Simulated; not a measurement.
# CH₃BrClSi radical: single points with varied inputs

Aim: run CH₃BrClSi radical under a spread of inputs, and see what each costs and gives.

Method: the settings change from run to run; program: unnamed code, Gaussian basis.

1 further run of the same task is left out (for a known fault of the program). Runs told in other sessions of the task aren't counted.

## 1. The relaxed structure

An earlier PBE0-D4 in a triple-zeta def2 set relaxation fixed the geometry.

SMILES `C[Si](Cl)Br`, 7 atoms, charge 0, spin multiplicity 2.

Atoms are counted from 1 here; the program's logs count them from 0.

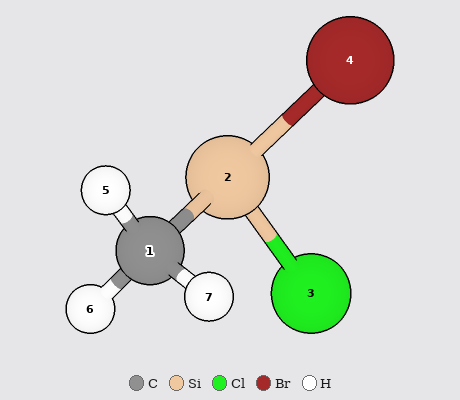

The structure; carbon grey, silicon light orange, chlorine green, bromine red, hydrogen white; atoms are numbered from 1 in the order of the file.

## 2. HSE06/aug-cc-pVDZ

in.yaml reads:

```yaml
crystal:
  periodic: [false, false, false]
  atoms:
    - {symbol: C, position_ang: [-0.113707, 0.871005, -0.079311]}
    - {symbol: Si, position_ang: [-0.332521, -0.897058, 0.471474]}
    - {symbol: Cl, position_ang: [1.376048, -1.511179, 1.440762]}
    - {symbol: Br, position_ang: [-0.669264, -2.190989, -1.308323]}
    - {symbol: H, position_ang: [-1.007627, 1.212959, -0.603589]}
    - {symbol: H, position_ang: [0.064175, 1.510521, 0.787398]}
    - {symbol: H, position_ang: [0.743995, 0.936843, -0.754011]}
basis:
  gaussian: {orbitals: aug-cc-pVDZ}
magnetization: {spin_polarized: true, initial_magnetization: 1}
hamiltonian: {xc: {name: HSE06}}
output: {forces: true}
```

Run with:

```sh
$ dft run in.yaml --threads 4 --pin off --events-out ev --progress --plain --max-ram 10444MiB
```

The log of the run, cut to the lines that bear on the results:

```text
Functional definition: HSE06
  name "HSE06"
  cite "Heyd, Scuseria & Ernzerhof, J. Chem. Phys. 118, 8207 (2003) doi:10.1063/1.1564060"
  cite "Krukau, Vydrov, Izmaylov & Scuseria, J. Chem. Phys. 125, 224106 (2006) doi:10.1063/1.2404663"
  cite "Heyd & Scuseria, J. Chem. Phys. 120, 7274 (2004) doi:10.1063/1.1668634"
  cite "Ernzerhof & Perdew, J. Chem. Phys. 109, 3313 (1998) doi:10.1063/1.476928"
  cite "Perdew, Burke & Ernzerhof, Phys. Rev. Lett. 77, 3865 (1996) doi:10.1103/PhysRevLett.77.3865"
  parent pbe
[...]
  # The whole range is PBE's own exchange, as in plane waves. The composition of these papers is wPBEh.
[...]
1428 factors; integrals over basis functions are off by at most 8.6e-4 eV
166 factors; integrals over basis functions are off by at most 1.2e-6 eV
[...]
mean field -91516.82301433 eV, -3363.1812134460 hartree, gradient 7.4e-5 eV, S^2 0.752094; 0 other end points of the search recorded, 0 dependent functions left out
[...]
reference -91516.82309220 eV, -3363.1812163078 hartree; 38, 37 occupied and 102, 103 virtual orbitals, 1428 factors
Total energy: -91516.82309220 eV, -3363.1812163078 hartree
Atom 0 at    -0.113707     0.871005    -0.079311 Å, force    -0.006420     0.059609    -0.010743 eV/Å
Atom 1 at    -0.332521    -0.897058     0.471474 Å, force    -0.475962     0.141291     0.070338 eV/Å
Atom 2 at     1.376048    -1.511179     1.440762 Å, force     0.512937    -0.194310     0.297715 eV/Å
Atom 3 at    -0.669264    -2.190989    -1.308323 Å, force    -0.060729    -0.223526    -0.290657 eV/Å
Atom 4 at    -1.007627     1.212959    -0.603589 Å, force    -0.179604     0.069988    -0.106134 eV/Å
Atom 5 at     0.064175     1.510521     0.787398 Å, force     0.035712     0.130646     0.174293 eV/Å
Atom 6 at     0.743995     0.936843    -0.754011 Å, force     0.174066     0.016303    -0.134812 eV/Å
Dipole moment:    -0.106793     0.425489    -0.001904 e Å
```

Wall time 2.2 s (4 threads of AMD EPYC 9R45, shared host); peak memory 0.66 GiB.

Largest force 0.624 eV/Å, dipole 2.11 D, ⟨S²⟩ 0.752.

## 3. CAM-B3LYP/pcseg-2

Set apart from the defaults: finite nuclei, relativity set to none, the search for lower states set to off.

in.yaml: that of step 2 with these lines changed.

```diff
@@ -11,5 +11,6 @@
 basis:
-  gaussian: {orbitals: aug-cc-pVDZ}
+  gaussian: {orbitals: pcseg-2, nuclear_model: gaussian}
 magnetization: {spin_polarized: true, initial_magnetization: 1}
-hamiltonian: {xc: {name: HSE06}}
+hamiltonian: {xc: {name: CAM-B3LYP}, pseudopotentials: {relativity: none}}
+scf: {lower_state_search: off}
 output: {forces: true}
```

The command is unchanged.

The log of the run, cut to the lines that bear on the results:

```text
Functional definition: CAM-B3LYP
  name "CAM-B3LYP"
  cite "Yanai, Tew & Handy, Chem. Phys. Lett. 393, 51 (2004) doi:10.1016/j.cplett.2004.06.011"
  cite "Iikura, Tsuneda, Yanai & Hirao, J. Chem. Phys. 115, 3540 (2001) doi:10.1063/1.1383587"
  cite "Becke, Phys. Rev. A 38, 3098 (1988) doi:10.1103/PhysRevA.38.3098"
  cite "Lee, Yang & Parr, Phys. Rev. B 37, 785 (1988) doi:10.1103/PhysRevB.37.785"
  cite "Vosko, Wilk & Nusair, Can. J. Phys. 58, 1200 (1980) doi:10.1139/p80-159"
[...]
  # Exact exchange under (alpha + beta erf(omega r))/r, Becke's under what is left of 1/r.
[...]
1258 factors; their error is unknown
258 factors; integrals over basis functions are off by at most 3.7e-5 eV
[...]
mean field -91540.10578677 eV, -3364.0368395516 hartree, gradient 7.2e-6 eV, S^2 0.752200; 0 other end points of the search recorded, 0 dependent functions left out
[...]
reference -91540.10591110 eV, -3364.0368441205 hartree; 38, 37 occupied and 145, 146 virtual orbitals, 1258 factors
Total energy: -91540.10591110 eV, -3364.0368441205 hartree
Atom 0 at    -0.113707     0.871005    -0.079311 Å, force    -0.000796     0.007799     0.006150 eV/Å
Atom 1 at    -0.332521    -0.897058     0.471474 Å, force     0.002107     0.070638     0.003608 eV/Å
Atom 2 at     1.376048    -1.511179     1.440762 Å, force     0.022222    -0.003351     0.021083 eV/Å
Atom 3 at    -0.669264    -2.190989    -1.308323 Å, force    -0.017838    -0.035417    -0.044631 eV/Å
Atom 4 at    -1.007627     1.212959    -0.603589 Å, force     0.095767    -0.011477     0.049694 eV/Å
Atom 5 at     0.064175     1.510521     0.787398 Å, force    -0.018103    -0.041675    -0.098570 eV/Å
Atom 6 at     0.743995     0.936843    -0.754011 Å, force    -0.083359     0.013483     0.062666 eV/Å
Dipole moment:    -0.142191     0.427342     0.011499 e Å
Checks for a lower state left out: stability, starts, cluster_reference, orbital_swaps, neighbouring_geometries, increment
```

Run time: 1.7 s. Hardware: 4 threads of AMD EPYC 9R45, shared host; peak memory 0.66 GiB.

Largest force 0.109 eV/Å, dipole 2.16 D, ⟨S²⟩ 0.752.

## 4. PBE/pcseg-2

This run has D4 dispersion, high accuracy, the search for lower states set to light.

in.yaml: that of step 3 with these lines changed.

```diff
@@ -11,6 +11,7 @@
 basis:
-  gaussian: {orbitals: pcseg-2, nuclear_model: gaussian}
+  gaussian: {orbitals: pcseg-2}
 magnetization: {spin_polarized: true, initial_magnetization: 1}
-hamiltonian: {xc: {name: CAM-B3LYP}, pseudopotentials: {relativity: none}}
-scf: {lower_state_search: off}
+hamiltonian: {xc: {name: PBE}, dispersion: d4}
+accuracy: high
+scf: {lower_state_search: light}
 output: {forces: true}
```

The command is unchanged.

The log of the run, cut to the lines that bear on the results:

```text
Functional definition: PBE
  name "PBE"
  cite "Perdew, Burke & Ernzerhof, Phys. Rev. Lett. 77, 3865 (1996) doi:10.1103/PhysRevLett.77.3865"
  parent pbe
[...]
3126 factors; integrals over basis functions are off by at most 3.4e-8 eV
[...]
mean field -91516.13470607 eV, -3363.1559185840 hartree, gradient 5.0e-8 eV, S^2 0.751691; 0 other end points of the search recorded, 0 dependent functions left out
[...]
reference -91516.13470977 eV, -3363.1559187201 hartree; 38, 37 occupied and 145, 146 virtual orbitals, 3126 factors
Total energy: -91516.34316465 eV, -3363.1635792956 hartree
Atom 0 at    -0.113707     0.871005    -0.079311 Å, force    -0.001142     0.016659     0.000101 eV/Å
Atom 1 at    -0.332521    -0.897058     0.471474 Å, force    -0.233992     0.009133     0.154086 eV/Å
Atom 2 at     1.376048    -1.511179     1.440762 Å, force     0.259185    -0.081728     0.159037 eV/Å
Atom 3 at    -0.669264    -2.190989    -1.308323 Å, force    -0.058581    -0.168572    -0.240840 eV/Å
Atom 4 at    -1.007627     1.212959    -0.603589 Å, force    -0.162118     0.071342    -0.095341 eV/Å
Atom 5 at     0.064175     1.510521     0.787398 Å, force     0.030436     0.127774     0.155335 eV/Å
Atom 6 at     0.743995     0.936843    -0.754011 Å, force     0.166212     0.025391    -0.132378 eV/Å
Dipole moment:    -0.105992     0.408187    -0.015221 e Å
```

Wall time 4.5 s (4 threads of AMD EPYC 9R45, shared host); peak memory 0.82 GiB.

Largest force 0.315 eV/Å, dipole 2.03 D, ⟨S²⟩ 0.752.

## 5. wPBEh/def2-mTZVPP

Options: coordinates scaled by 0.96, density fitting with cc-pVTZ-jkfit, a grid of angular degree 47.

in.yaml reads:

```yaml
crystal:
  periodic: [false, false, false]
  atoms:
    - {symbol: C, position_ang: [-0.109159, 0.836165, -0.076139]}
    - {symbol: Si, position_ang: [-0.319220, -0.861176, 0.452615]}
    - {symbol: Cl, position_ang: [1.321006, -1.450732, 1.383132]}
    - {symbol: Br, position_ang: [-0.642493, -2.103350, -1.255990]}
    - {symbol: H, position_ang: [-0.967322, 1.164441, -0.579445]}
    - {symbol: H, position_ang: [0.061608, 1.450100, 0.755903]}
    - {symbol: H, position_ang: [0.714235, 0.899370, -0.723850]}
basis:
  gaussian: {orbitals: def2-mTZVPP, fitting: {mean_field: cc-pVTZ-jkfit}, final_grid: {core_spheres: 20, valence_spheres: 16, degree: 47}}
magnetization: {spin_polarized: true, initial_magnetization: 1}
hamiltonian: {xc: {name: wPBEh}}
output: {forces: true}
```

The command is unchanged.

The log of the run, cut to the lines that bear on the results:

```text
Functional definition: wPBEh
  name "wPBEh"
  cite "Heyd, Scuseria & Ernzerhof, J. Chem. Phys. 118, 8207 (2003) doi:10.1063/1.1564060"
  cite "Krukau, Vydrov, Izmaylov & Scuseria, J. Chem. Phys. 125, 224106 (2006) doi:10.1063/1.2404663"
  cite "Heyd & Scuseria, J. Chem. Phys. 120, 7274 (2004) doi:10.1063/1.1668634"
  cite "Ernzerhof & Perdew, J. Chem. Phys. 109, 3313 (1998) doi:10.1063/1.476928"
  cite "Perdew, Burke & Ernzerhof, Phys. Rev. Lett. 77, 3865 (1996) doi:10.1103/PhysRevLett.77.3865"
  parent pbe
[...]
618 factors; integrals over basis functions are off by at most 2.9e-1 eV
618 factors; integrals over basis functions are off by at most 1.8e-7 eV
[...]
mean field -91518.47714862 eV, -3363.2420017598 hartree, gradient 2.5e-5 eV, S^2 0.751851; 0 other end points of the search recorded, 0 dependent functions left out
[...]
reference -91518.47718275 eV, -3363.2420030143 hartree; 38, 37 occupied and 86, 87 virtual orbitals, 618 factors
Total energy: -91518.47718275 eV, -3363.2420030143 hartree
Atom 0 at    -0.109159     0.836165    -0.076139 Å, force    -0.077025    -0.066094     0.065399 eV/Å
Atom 1 at    -0.319220    -0.861176     0.452615 Å, force    -1.548565    -0.030623     0.914782 eV/Å
Atom 2 at     1.321006    -1.450732     1.383132 Å, force     1.745445    -0.643648     1.074712 eV/Å
Atom 3 at    -0.642493    -2.103350    -1.255990 Å, force    -0.350666    -1.108689    -1.485464 eV/Å
Atom 4 at    -0.967322     1.164441    -0.579445 Å, force    -1.372302     0.613068    -0.830193 eV/Å
Atom 5 at     0.061608     1.450100     0.755903 Å, force     0.278745     1.067810     1.313840 eV/Å
Atom 6 at     0.714235     0.899370    -0.723850 Å, force     1.324368     0.168176    -1.053076 eV/Å
Dipole moment:    -0.053668     0.369103    -0.017579 e Å
```

Run time: 1.6 s. Hardware: 4 threads of AMD EPYC 9R45, shared host.

Largest force 2.148 eV/Å, dipole 1.79 D, ⟨S²⟩ 0.752.

## 6. revPBE/ANO-RCC-VTZP

This run has charge +1, multiplicity 1, atoms shaken by 0.15 Å, D4 dispersion, high accuracy.

in.yaml reads:

```yaml
crystal:
  periodic: [false, false, false]
  atoms:
    - {symbol: C, position_ang: [-0.314194, 1.147028, -0.009248]}
    - {symbol: Si, position_ang: [-0.640714, -0.893452, 0.582160]}
    - {symbol: Cl, position_ang: [1.278594, -1.587873, 1.504526]}
    - {symbol: Br, position_ang: [-0.862117, -2.166470, -1.188972]}
    - {symbol: H, position_ang: [-0.702140, 1.293044, -0.892209]}
    - {symbol: H, position_ang: [0.123035, 1.687825, 0.893582]}
    - {symbol: H, position_ang: [0.862123, 0.782629, -0.836165]}
basis:
  gaussian: {orbitals: ANO-RCC-VTZP}
total_charge: 1
hamiltonian: {xc: {name: revPBE}, dispersion: d4}
accuracy: high
output: {forces: true}
```

Launched as before.

The log of the run, cut to the lines that bear on the results:

```text
Functional definition: revPBE
  name "revPBE"
  cite "Zhang & Yang, Phys. Rev. Lett. 80, 890 (1998) doi:10.1103/PhysRevLett.80.890"
  cite "Perdew, Burke & Ernzerhof, Phys. Rev. Lett. 77, 3865 (1996) doi:10.1103/PhysRevLett.77.3865"
[...]
3322 factors; integrals over basis functions are off by at most 4.7e-9 eV
[...]
mean field -92446.06503544 eV, -3397.3302278590 hartree, gradient 3.6e-8 eV, S^2 0.000000; 0 other end points of the search recorded, 0 dependent functions left out
[...]
reference -92446.06504210 eV, -3397.3302281038 hartree; 37, 37 occupied and 146, 146 virtual orbitals, 3322 factors
Total energy: -92446.58482374 eV, -3397.3493297265 hartree
Relativity: scalar
Atom 0 at    -0.314194     1.147028    -0.009248 Å, force     6.338739    -4.005200     3.970220 eV/Å
Atom 1 at    -0.640714    -0.893452     0.582160 Å, force     4.040631     1.088632    -1.263719 eV/Å
Atom 2 at     1.278594    -1.587873     1.504526 Å, force    -2.499327     0.721692    -0.439815 eV/Å
Atom 3 at    -0.862117    -2.166470    -1.188972 Å, force    -0.602821     0.054843     0.545753 eV/Å
Atom 4 at    -0.702140     1.293044    -0.892209 Å, force    -3.753622     1.968348    -4.077945 eV/Å
Atom 5 at     0.123035     1.687825     0.893582 Å, force    -1.146820    -0.112988    -1.458554 eV/Å
Atom 6 at     0.862123     0.782629    -0.836165 Å, force    -2.376780     0.284671     2.724061 eV/Å
Dipole moment:    -0.231602     0.865830     0.204322 e Å
```

Wall time 48 s (4 threads of AMD EPYC 9R45, shared host); peak memory 0.99 GiB.

Largest force 8.484 eV/Å.

[end of part 1 of 2]
